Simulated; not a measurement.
# ZrS₂: what Al Kα photoemission sees of the valence band

ZrS₂ (space group P3̄m1, No. 164), with a = 3.630 Å and c = 5.850 Å. A PBEsol calculation by the program (a plane-wave cutoff of 420 eV and 12 × 12 × 6 k-points); the density of states was taken on 12 × 12 × 8 k-points. Each shell's density of states is weighted with its atomic cross section and broadened (Gaussian of 0.2 eV, Lorentzian of 0.1 eV growing by 0.05 eV per eV of depth).

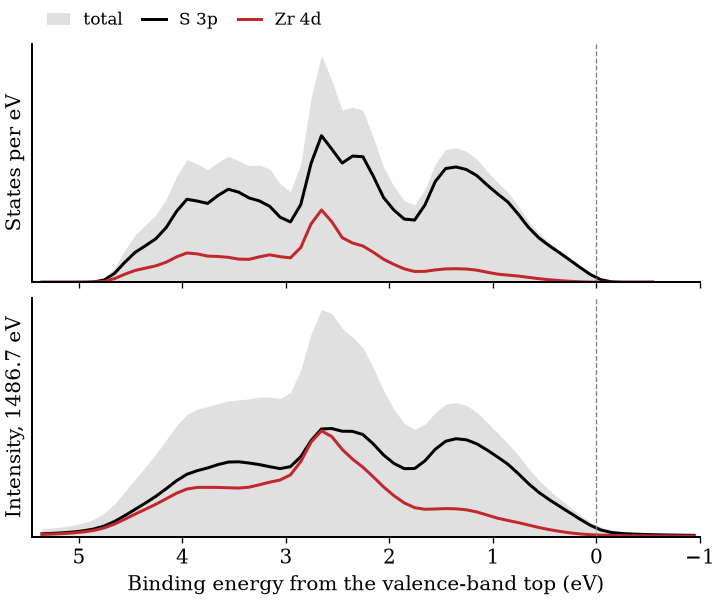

Of the filled states in the plot 74 % are S 3p, but they give 58 % of the intensity that these states yield at 1486.7 eV, since their cross section per electron is small. In the plot the spectrum peaks at 1.4 eV (S 3p, 73 %) and 2.7 eV (S 3p, 47 %). Other strong lines lie outside the plot: S 3s at 11.6 eV and Zr 4p at 27.0 eV.

Measured spectra hold satellites and a background too, and their peaks are shifted by self-energy effects.

Cost of the run (SCF, fields at the nuclei and DOS, PBEsol, ZrS2, 3 atoms, k-mesh 12×12×6, cutoff 420 eV, dense mesh 12×12×8): 2.9 s of wall time on 8 threads of AMD EPYC 9B14 (Zen 4), shared host.
